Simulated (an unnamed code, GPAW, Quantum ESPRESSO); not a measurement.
# Monolayer T-SnO2: surface electronic structure, part 7 of 8

How far below the vacuum do the levels of monolayer T-SnO2 lie, and where along the normal do they sit? Spin–orbit coupling is left out of the bands unless a step names it.

unnamed code, Quantum ESPRESSO 7.5 and GPAW 26.7.0; DFT, LDA, plane-wave PAW, default files, scalar-relativistic (the session's first sound run).

So far. Step 4 (Bands by layer): The largest force component on a free atom is 0.017 eV/Å, so the atoms are at rest for these settings too.

**10. GPAW with atomic orbitals**

This step: DFT, LDA, PAW datasets of GPAW, numerical atomic orbitals (LCAO), scalar-relativistic (GPAW 26.7.0).

An atomic-orbital basis pays off in large cells; this run shows what it costs in accuracy.

run.py reads:

```python
import json
import numpy as np
from ase import Atoms
from ase.parallel import paropen
from gpaw import GPAW, PW, FermiDirac, Mixer, MixerDif, setup_paths

atoms = Atoms(['O', 'Sn', 'O'],
              cell=[[3.230576, -0.0, 0.0], [-1.615288, 2.797761, 0.0], [0.0, 0.0, 17.031604]],
              scaled_positions=[[0.333333, 0.666667, 0.55638], [-0.0, -0.0, 0.5], [0.666667, 0.333333, 0.44362]],
              pbc=(True, True, True))
params = dict(mode='lcao',
              xc='LDA',
              kpts={'size': (12, 12, 1), 'gamma': True},
              occupations=FermiDirac(0.02),
              nbands=-8,
              maxiter=200,
              txt='gs.txt',
              basis='dzp',
              h=0.2,
              mixer=Mixer(0.05, 8, 80))
atoms.calc = calc = GPAW(**params)
atoms.get_potential_energy()
ef = calc.get_fermi_level()
nk, ns = len(calc.get_ibz_k_points()), calc.get_number_of_spins()
out = dict(free=atoms.get_potential_energy(force_consistent=True), ef=ef, nel=calc.get_number_of_electrons(), cell=atoms.cell[:], frac=atoms.get_scaled_positions(wrap=False),
           eig=[[calc.get_eigenvalues(k, s) for k in range(nk)] for s in range(ns)], forces=atoms.get_forces(apply_constraint=False))
out['v'] = calc.get_electrostatic_potential().mean(axis=(0, 1))
out['site_potential'] = calc.get_atomic_electrostatic_potentials()
dos = calc.dos(shift_fermi_level=False)
e = ef + np.arange(-30, 12, 0.05)
out['e'], out['dos'] = e - ef, dos.raw_dos(e, width=0.12)
kpts = [[0.333333, 0.333333, 0.0], [0.316667, 0.316667, 0.0], [0.3, 0.3, 0.0], [0.283333, 0.283333, 0.0], ..., [0.35, 0.3, 0.0]]  # list cut here
bands = calc.fixed_density(kpts=kpts, symmetry='off', txt='bands.txt')
out['band_e'] = [[bands.get_eigenvalues(k, s) for k in range(len(kpts))] for s in range(ns)]
bands.write('bands.gpw', mode='all')
with paropen('out.json', 'w') as f:
    json.dump(out, f, default=lambda a: a.tolist())
```

On the command line:

```bash
$ OMP_NUM_THREADS=1 mpirun -n 8 gpaw python run.py > run.log
```

Numbers of over 12 decimals in the logs are rounded to 6 here.

Log:

```text
__  _  _
 | _ |_)|_||  |
 |__||  | ||/\| - 26.7.0

units:  Angstrom and eV
cores:  8
OpenMP: True

Versions:

Paths:

Git-hashes:

OMP_NUM_THREADS: 1

Environment variables:
  GPAW_CPUPY:          False
  GPAW_DEBUG:          False
  GPAW_MPI_BACKEND:    cgpaw
  GPAW_MPI_OPTIONS:    None
  GPAW_NO_C_EXTENSION: False
  GPAW_NO_GPU_MPI:     False
  GPAW_TRACE:          False
  GPAW_USE_GPUS:       False

Input parameters:
  mode=LCAO(),
  basis={'default': 'dzp'},
  h=0.2,
  kpts=MonkhorstPack(size=(12, 12, 1), gamma=True),
  maxiter=200,
  mixer=Pulay(name='pulay', nmaxold=8, beta=0.05, weight=80, sigma=0.015, g_ss=None),
  nbands=-8,
  occupations=Occupations(name='fermi-dirac', width=0.02, fixmagmom=False),
  xc=XC(name='LDA')

         O

       Sn
            O

Atoms  # Å, Bohr magnetons
|   | symbol |         x |        y |        z |    initial magnetic moments |
|---|--------|-----------|----------|----------|-----------------------------|
| 0 |      O | -0.000002 | 1.865175 | 9.476044 | ( 0.0000,  0.0000,  0.0000) |
| 1 |     Sn |  0.000000 | 0.000000 | 8.515802 | ( 0.0000,  0.0000,  0.0000) |
| 2 |      O |  1.615290 | 0.932586 | 7.555560 | ( 0.0000,  0.0000,  0.0000) |

Unit cell  # Å
| periodic |         x |         y |         z |   lengths |     angles |
|----------|-----------|-----------|-----------|-----------|------------|
|      yes |  3.230576 | -0.000000 |  0.000000 |  3.230576 |  90.000000 |
|      yes | -1.615288 |  2.797761 |  0.000000 |  3.230576 |  90.000000 |
|      yes |  0.000000 |  0.000000 | 17.031604 | 17.031604 | 119.999999 |

Number of symmetries: 2
Symmetry operations  # r_c * U_cc + t_c -> r_c
|   | kind |            matrix            |
|---|------|------------------------------|
| 0 |  E   |  1, 0, 0,  0, 1, 0,  0, 0, 1 |
| 1 |  i   | -1, 0, 0,  0,-1, 0,  0, 0,-1 |

BZ-sampling:
  Number of BZ points: 144
  Number of IBZ points: 74

  Monkhorst-Pack size: [12, 12, 1]
  Monkhorst-Pack shift: [0.041667, 0.041667, 0.0]

K-points  # in reciprocal-cell coordinates
|     |                                coordinates |     weight |
|-----|--------------------------------------------|------------|
|   0 | ( -0.00000000,  -0.00000000,   0.00000000) | 0.00694444 |
|   1 | ( -0.00000000,   0.08333333,   0.00000000) | 0.01388889 |
|   2 | ( -0.00000000,   0.16666667,   0.00000000) | 0.01388889 |
|   3 | ( -0.00000000,   0.25000000,   0.00000000) | 0.01388889 |
|   4 | ( -0.00000000,   0.33333333,   0.00000000) | 0.01388889 |
|   5 | ( -0.00000000,   0.41666667,   0.00000000) | 0.01388889 |
|   6 | ( -0.00000000,   0.50000000,   0.00000000) | 0.00694444 |
|   7 | (  0.08333333,  -0.41666667,   0.00000000) | 0.01388889 |
|   8 | (  0.08333333,  -0.33333333,   0.00000000) | 0.01388889 |
|   9 | (  0.08333333,  -0.25000000,   0.00000000) | 0.01388889 |
| ... |                                            |            |
|  73 | (  0.50000000,   0.50000000,   0.00000000) | 0.00694444 |

basis functions: 49
Spin-components: 1 (collinear spins)
Bands:           21
Projectors:      16
Spin-degeneracy: 2
Datatype:        <class 'complex'>

  Storage: CPU
  Wave functions: 1_218_336 bytes (152_292 per core)

Parallelization:
  kpt:    8
  domain: 1
  band:   1

Density:
  Valence electrons: 26.0
  Components: 1
  Grid points: [12 12 84]
  Charge: 0.0  # |e|

Potential:
  Grid points: [12 12 84]

species:
  O:
    name:    Oxygen
    Z:       8.0
    valence: 6
    core:    2
    charge:  0.0  # [|e|]
    file:    O.LDA.gz
    compensation charges:
      type: gauss
      rc: 0.21  # [Å]
      lmax: 2
    cutoffs:
      filter: 1.17  # [Å]
      core: 0.83  # [Å]
    projectors
    | kind |    occ | energy [eV] | rcut [Å] |
    |------|--------|-------------|----------|
    |   2s |  2.000 |     -23.752 |    0.688 |
    |   2p |  4.000 |      -9.195 |    0.598 |
    |    s |        |       3.459 |    0.688 |
    |    p |        |      18.016 |    0.598 |
    |    d |        |       0.000 |    0.619 |

    LCAO basis set for O:
      Name: dzp
      File: O.dzp.basis.gz
      Number of radial functions: 5
      Number of spherical harmonics: 13
        l=0, rc=4.3438 Bohr: 2s-sz confined orbital
        l=1, rc=5.3906 Bohr: 2p-sz confined orbital
        l=0, rc=2.2969 Bohr: 2s-dz split-valence wave
        l=1, rc=2.8906 Bohr: 2p-dz split-valence wave
        l=2, rc=5.3906 Bohr: d-type Gaussian polarization
      Number of RI-basis functions 0

  Sn:
    name:    Tin
    Z:       50.0
    valence: 14
    core:    36
    charge:  0.0  # [|e|]
    file:    Sn.LDA.gz
    compensation charges:
      type: gauss
      rc: 0.38  # [Å]
      lmax: 2
    cutoffs:
      filter: 2.23  # [Å]
      core: 2.35  # [Å]
    projectors
    | kind |    occ | energy [eV] | rcut [Å] |
    |------|--------|-------------|----------|
    |   5s |  2.000 |     -10.799 |    1.201 |
    |   5p |  2.000 |      -3.869 |    1.270 |
    |   4d | 10.000 |     -25.910 |    1.185 |
    |    s |        |      16.413 |    1.201 |
    |    p |        |      23.342 |    1.270 |
    |    d |        |       1.302 |    1.185 |

    LCAO basis set for Sn:
      Name: dzp
      File: Sn.dzp.basis.gz
      Number of radial functions: 7
      Number of spherical harmonics: 23
        l=0, rc=7.1250 Bohr: 5s-sz confined orbital
        l=1, rc=9.5469 Bohr: 5p-sz confined orbital
        l=2, rc=4.0625 Bohr: 4d-sz confined orbital
        l=0, rc=4.1250 Bohr: 5s-dz split-valence wave
        l=1, rc=5.6719 Bohr: 5p-dz split-valence wave
        l=2, rc=2.5938 Bohr: 4d-dz split-valence wave
        l=2, rc=9.5469 Bohr: d-type Gaussian polarization
      Number of RI-basis functions 0

Reference energy: -171921.402948  # eV

eigensolver:
  <gpaw.new.lcao.eigensolver.LCAOEigensolver object at 0xaa4f402f0b0>
density mixing:
  Pulay-Mixer
  Linear mixing parameters: 0.05
  Old densities: 8
  Fourier metric: weight=80, sigma=0.015

occupation numbers:
  Fermi-Dirac:
    width: 0.0200  # eV

FastPoissonSolver using
    Stencil: 8*3+1=25 point O(h^6) finite-difference Laplacian
    FFT axes: [np.int64(0), np.int64(1), np.int64(2)]
    FST axes: []

xc functional:
  name: None
interpolation: tri-quintic # 5. degree polynomial

         O

       Sn
            O

Atoms  # Å, Bohr magnetons
|   | symbol |         x |        y |        z |    initial magnetic moments |
|---|--------|-----------|----------|----------|-----------------------------|
| 0 |      O | -0.000002 | 1.865175 | 9.476044 | ( 0.0000,  0.0000,  0.0000) |
| 1 |     Sn |  0.000000 | 0.000000 | 8.515802 | ( 0.0000,  0.0000,  0.0000) |
| 2 |      O |  1.615290 | 0.932586 | 7.555560 | ( 0.0000,  0.0000,  0.0000) |

Unit cell  # Å
| periodic |         x |         y |         z |   lengths |     angles |
|----------|-----------|-----------|-----------|-----------|------------|
|      yes |  3.230576 | -0.000000 |  0.000000 |  3.230576 |  90.000000 |
|      yes | -1.615288 |  2.797761 |  0.000000 |  3.230576 |  90.000000 |
|      yes |  0.000000 |  0.000000 | 17.031604 | 17.031604 | 119.999999 |

Number of symmetries: 2
Symmetry operations  # r_c * U_cc + t_c -> r_c
|   | kind |            matrix            |
|---|------|------------------------------|
| 0 |  E   |  1, 0, 0,  0, 1, 0,  0, 0, 1 |
| 1 |  i   | -1, 0, 0,  0,-1, 0,  0, 0,-1 |

BZ-sampling:
  Number of BZ points: 144
  Number of IBZ points: 74

  Monkhorst-Pack size: [12, 12, 1]
  Monkhorst-Pack shift: [0.041667, 0.041667, 0.0]

K-points  # in reciprocal-cell coordinates
|     |                                coordinates |     weight |
|-----|--------------------------------------------|------------|
|   0 | ( -0.00000000,  -0.00000000,   0.00000000) | 0.00694444 |
|   1 | ( -0.00000000,   0.08333333,   0.00000000) | 0.01388889 |
|   2 | ( -0.00000000,   0.16666667,   0.00000000) | 0.01388889 |
|   3 | ( -0.00000000,   0.25000000,   0.00000000) | 0.01388889 |
|   4 | ( -0.00000000,   0.33333333,   0.00000000) | 0.01388889 |
|   5 | ( -0.00000000,   0.41666667,   0.00000000) | 0.01388889 |
|   6 | ( -0.00000000,   0.50000000,   0.00000000) | 0.00694444 |
|   7 | (  0.08333333,  -0.41666667,   0.00000000) | 0.01388889 |
|   8 | (  0.08333333,  -0.33333333,   0.00000000) | 0.01388889 |
|   9 | (  0.08333333,  -0.25000000,   0.00000000) | 0.01388889 |
| ... |                                            |            |
|  73 | (  0.50000000,   0.50000000,   0.00000000) | 0.00694444 |

basis functions: 49
Spin-components: 1 (collinear spins)
Bands:           21
Projectors:      16
Spin-degeneracy: 2
Datatype:        <class 'complex'>

  Storage: CPU
  Wave functions: 1_218_336 bytes (152_292 per core)

Parallelization:
  kpt:    8
  domain: 1
  band:   1

Density:
  Valence electrons: 26.0
  Components: 1
  Grid points: [12 12 84]
  Charge: 0.0  # |e|

Potential:
  Grid points: [12 12 84]

species:
  O:
    name:    Oxygen
    Z:       8.0
    valence: 6
    core:    2
    charge:  0.0  # [|e|]
    file:    O.LDA.gz
    compensation charges:
      type: gauss
      rc: 0.21  # [Å]
      lmax: 2
    cutoffs:
      filter: 1.17  # [Å]
      core: 0.83  # [Å]
    projectors
    | kind |    occ | energy [eV] | rcut [Å] |
    |------|--------|-------------|----------|
    |   2s |  2.000 |     -23.752 |    0.688 |
    |   2p |  4.000 |      -9.195 |    0.598 |
    |    s |        |       3.459 |    0.688 |
    |    p |        |      18.016 |    0.598 |
    |    d |        |       0.000 |    0.619 |

    LCAO basis set for O:
      Name: dzp
      File: O.dzp.basis.gz
      Number of radial functions: 5
      Number of spherical harmonics: 13
        l=0, rc=4.3438 Bohr: 2s-sz confined orbital
        l=1, rc=5.3906 Bohr: 2p-sz confined orbital
        l=0, rc=2.2969 Bohr: 2s-dz split-valence wave
        l=1, rc=2.8906 Bohr: 2p-dz split-valence wave
        l=2, rc=5.3906 Bohr: d-type Gaussian polarization
      Number of RI-basis functions 0

  Sn:
    name:    Tin
    Z:       50.0
    valence: 14
    core:    36
    charge:  0.0  # [|e|]
    file:    Sn.LDA.gz
    compensation charges:
      type: gauss
      rc: 0.38  # [Å]
      lmax: 2
    cutoffs:
      filter: 2.23  # [Å]
      core: 2.35  # [Å]
    projectors
    | kind |    occ | energy [eV] | rcut [Å] |
    |------|--------|-------------|----------|
    |   5s |  2.000 |     -10.799 |    1.201 |
    |   5p |  2.000 |      -3.869 |    1.270 |
    |   4d | 10.000 |     -25.910 |    1.185 |
    |    s |        |      16.413 |    1.201 |
    |    p |        |      23.342 |    1.270 |
    |    d |        |       1.302 |    1.185 |

    LCAO basis set for Sn:
      Name: dzp
      File: Sn.dzp.basis.gz
      Number of radial functions: 7
      Number of spherical harmonics: 23
        l=0, rc=7.1250 Bohr: 5s-sz confined orbital
        l=1, rc=9.5469 Bohr: 5p-sz confined orbital
        l=2, rc=4.0625 Bohr: 4d-sz confined orbital
        l=0, rc=4.1250 Bohr: 5s-dz split-valence wave
        l=1, rc=5.6719 Bohr: 5p-dz split-valence wave
        l=2, rc=2.5938 Bohr: 4d-dz split-valence wave
        l=2, rc=9.5469 Bohr: d-type Gaussian polarization
      Number of RI-basis functions 0

Reference energy: -171921.402948  # eV

eigensolver:
  <gpaw.new.lcao.eigensolver.LCAOEigensolver object at 0xaa4f3fd6a20>
density mixing:
  Pulay-Mixer
  Linear mixing parameters: 0.05
  Old densities: 8
  Fourier metric: weight=80, sigma=0.015

occupation numbers:
  Fermi-Dirac:
    width: 0.0200  # eV

FastPoissonSolver using
    Stencil: 8*3+1=25 point O(h^6) finite-difference Laplacian
    FFT axes: [np.int64(0), np.int64(1), np.int64(2)]
    FST axes: []

xc functional:
  name: None
interpolation: tri-quintic # 5. degree polynomial

convergence criteria:
- Maximum [total energy] change in last 3 cyles: 0.0005 eV / valence electron
- Maximum integral of absolute [dens]ity change: 0.0001 electrons / valence electron
- Maximum integral of absolute [eigenst]ate change: 4e-08 eV^2 / valence electron
maximum number of iterations: 200

SCF iterations
|iter     |      energy | eigst |  dens |
|---------|-------------|-------|-------|
|iter:   1|  -19.132065 |      c|       |
|iter:   2|  -18.819201 |      c| -1.04 |
|iter:   3|  -17.956678 |      c| -1.08 |
|iter:   4|  -17.928516 |      c| -1.44 |
|iter:   5|  -17.889192 |      c| -1.69 |
|iter:   6|  -17.887257 |      c| -2.27 |
|iter:   7|  -17.886756c|      c| -2.64 |
|iter:   8|  -17.886557c|      c| -2.97 |
|iter:   9|  -17.886556c|      c| -3.90 |
|iter:  10|  -17.886554c|      c| -3.97 |
|iter:  11|  -17.886554c|      c| -5.36c|

Converged in 11 steps
Energy contributions relative to reference atoms: (reference = -171921.402948)

Energy contributions:
  Kinetic:          34.838872
  Coulomb:         -30.708374
  Zero:              1.654859
  External:          0.000000
  Xc:              -23.671911
  Entropy:          -0.000000
  Spinorbit:         0.000000
  ----------------------------
  Free energy:     -17.886554
  Extrapolated:    -17.886554

dipole moment: (-5.341158, -9.251157, -0.000000)  # |e|*Ang

Fermi level: -4.285
Eigenvalues  # (at kpt = [-0.000, -0.000, 0.000])
| band index |      eig [eV] | occ [0-2] |
|------------|---------------|-----------|
|          0 |       -25.335 |     2.000 |
|        ... |               |           |
|          5 |       -23.128 |     2.000 |
|          6 |       -21.175 |     2.000 |
|          7 |        -8.612 |     2.000 |
|          8 |        -6.593 |     2.000 |
|          9 |        -6.554 |     2.000 |
|         10 |        -6.218 |     2.000 |
|         11 |        -6.178 |     2.000 |
|         12 |        -5.871 |     2.000 |
|         13 |        -2.658 |     0.000 |
|         14 |         0.491 |     0.000 |
|         15 |         5.834 |     0.000 |
|         16 |         5.839 |     0.000 |
|         17 |         7.899 |     0.000 |
|         18 |        11.266 |     0.000 |
|         19 |        12.633 |     0.000 |
|         20 |        12.635 |     0.000 |

Gap: 2.573 eV
Transition (v -> c):
  (s=0, k=39, n=12, [0.25, 0.25, 0.00]) -> (s=0, k=0, n=13, [-0.00, -0.00, 0.00])
Direct/indirect transitions are different
Direct gap: 3.213 eV
Transition at: (s=0, k=0, n=12, [-0.00, -0.00, 0.00])

Forces  # eV/Ang
|        x |        y |        z |
|----------|----------|----------|
| -0.01412 |  0.00815 |  0.44796 |  # O    0
|  0.00000 |  0.00000 |  0.00000 |  # Sn   1
|  0.01412 | -0.00815 | -0.44796 |  # O    2


Max RSS: 213.996  # MiB
```

Hardware: 8 MPI ranks of INTEL XEON PLATINUM 8581C at 2.10GHz (Emerald Rapids), shared host.

Numbers from this step:

| Quantity | Value |
| --- | --- |
| free energy | -17.89 eV |
| Fermi energy | -4.285 eV |
| gap on the k-mesh | 2.573 eV |
| ionisation potential, upper face | 8.449 eV |
| upper vacuum level less the lowest empty level (Kohn–Sham affinity) | 5.876 eV |
| ionisation potential, lower face | 8.449 eV |

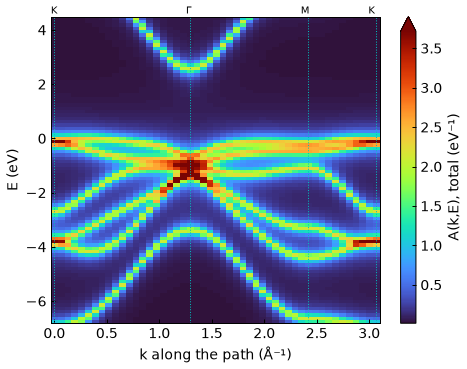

A(k,E), total over k along the path and E. Zero: valence-band maximum.

Peaks of A(k,E) at the labelled points: for each region the eleven nearest the zero at most, each over 6 % of that point's highest, and the highest may be left out; weight and spread sum the levels within three half widths or 0.3 eV, so near peaks share levels. Peaks of the spectral function:

```csv
point,weight on,E (eV),A (1/eV),weight near the peak,rms spread of levels (eV)
K,total,-3.79,4.29,2,0.001
K,total,-2.69,2.218,1,0
K,total,-0.11,4.256,2,0
K,top,-3.79,0.225,0.105,0.001
K,top,-2.69,0.115,0.052,0
K,top,-0.11,0.471,0.222,0
K,middle,-3.79,1.421,0.665,0.001
K,middle,-2.69,0.384,0.166,0
K,middle,-0.11,1.178,0.553,0
Γ,total,-3.37,2.165,1,0
Γ,total,-1.33,4.884,4,0.189
Γ,total,-0.97,5.14,5,0.266
Γ,total,-0.67,3.121,3,0.155
Γ,total,2.57,2.142,1,0
Γ,top,-3.37,0.201,0.094,0
Γ,top,-1.33,0.166,0.122,0.188
Γ,top,-0.93,0.198,0.269,0.29
Γ,top,-0.65,0.338,0.205,0.148
Γ,top,2.57,0.152,0.071,0
Γ,middle,-3.37,0.808,0.376,0
Γ,middle,-1.33,1.091,0.86,0.189
Γ,middle,-0.97,1.132,1.214,0.285
Γ,middle,-0.65,0.957,0.77,0.164
Γ,middle,2.57,0.929,0.436,0
M,total,-6.63,2.138,1,0
M,total,-4.37,2.179,1,0
M,total,-3.29,2.187,1,0
M,total,-1.07,2.308,1,0
M,total,-0.43,2.779,2,0.133
M,total,-0.21,2.726,2,0.133
M,top,-6.63,0.063,0.029,0
M,top,-4.37,0.125,0.058,0
M,top,-3.29,0.056,0.024,0
M,top,-1.07,0.256,0.115,0
M,top,-0.19,0.288,0.161,0.112
M,middle,-6.63,0.948,0.445,0
M,middle,-4.37,0.623,0.284,0
M,middle,-3.29,0.734,0.337,0
M,middle,-1.07,0.635,0.28,0
M,middle,-0.19,0.834,0.491,0.121
```

From the valence-band maximum. Table of planar mean, electrostatic potential by z:

```
z (Å)  planar mean, electrostatic potential (eV)
    0                                       8.45
    1                                       8.45
    2                                       8.45
    3                                       8.45
    4                                       8.45
    5                                       8.45
    6                                       8.41
    7                                       4.87
    8                                      -10.9
    9                                      -11.5
   10                                       4.36
   11                                       8.40
   12                                       8.45
   13                                       8.45
   14                                       8.45
   15                                       8.45
   16                                       8.45
```

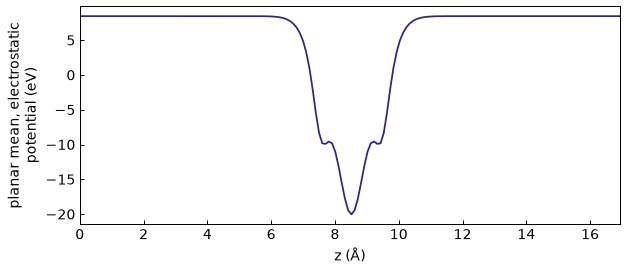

Planar mean, electrostatic potential, plotted against z.

The DOS has structure finer than the step of the table below, so its rows give means over 2 eV, whole bins alone (the curve runs from -21.9 to 7.95 eV). Peaks (eV: height): -19.6: 20.4, -14.8: 3.86, -4.0: 3.54, -1.2: 4.53, -0.1: 6.86.

Table of DOS by E, zero at the valence-band maximum; means over each step:

```csv
E (eV),DOS (states/eV/cell)
-20,5.00
-18,0.440
-16,1.05
-14,0.510
-12,0
-10,0
-8,0.00634
-6,0.766
-4,1.60
-2,1.60
0,2.03
2,0.0386
4,0.295
6,0.904
```

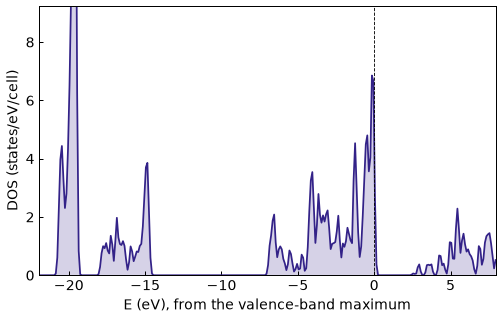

DOS, plotted against E. The peaks of deep states run off the scale.

Levels are drawn here with a half width of 0.15 eV, so heights of A(k,E) don't compare between steps with other widths.

(Part 7 of 8 ends here.)

[Logs are printed without paths, hosts, clocks, repeated set-up lines and the standing remarks that a program may print on its own settings, such as how far it seeks lower states.]

[Hosts, paths, dates, database ids (printed as entryN), source tags and the programs' standing remarks are cut or masked in the printed files.]

[Maps of the electrostatic potential energy from the unnamed code leave out the sawtooth potential of an applied field or a dipole correction, so their vacuum need not be flat; work functions include it.]
